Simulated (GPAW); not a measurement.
# BN and GaN side by side

BN and GaN in one structure type (P6₃mc), both computed with PBE in GPAW. They differ in one element alone, B and Ga, which stand in one column of the periodic table. Each panel has its zero at its own valence-band top.

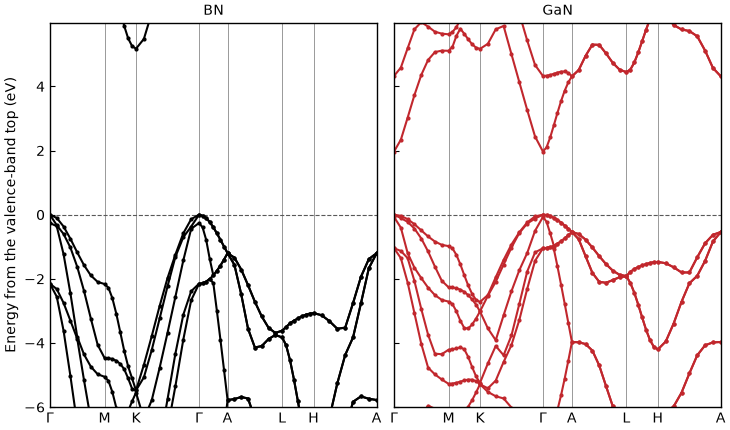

| compound | a (Å) | gap on the path (eV) | kind | valence top | conduction bottom |
| --- | --- | --- | --- | --- | --- |
| BN | 2.54 | 5.18 | indirect | Γ | K |
| GaN | 3.19 | 1.97 | direct | Γ | Γ |

From BN to GaN the gap falls, from 5.18 to 1.97 eV. BN is indirect and GaN is direct.

Wall times in the study that this comes from, which may hold more runs than are used here (GPAW, PBE, 4 atoms, cutoff 600 eV), on shared hosts:

| run | formula | k-mesh | hardware | wall time |
| --- | --- | --- | --- | --- |
| SCF | BN | 9×9×6 | 4 MPI ranks of Arm Neoverse V2 | 5 s |
| bands | BN | – | 4 MPI ranks of Arm Neoverse V2 | 4.8 s |
| SCF | GaN | 9×9×6 | 8 MPI ranks of Intel Xeon 6975P-C (Granite Rapids) | 12 s |
| bands | GaN | – | 8 MPI ranks of Intel Xeon 6975P-C (Granite Rapids) | 8.8 s |

Each time is that of one step. Some steps read the files of earlier runs, which need not all be listed here.
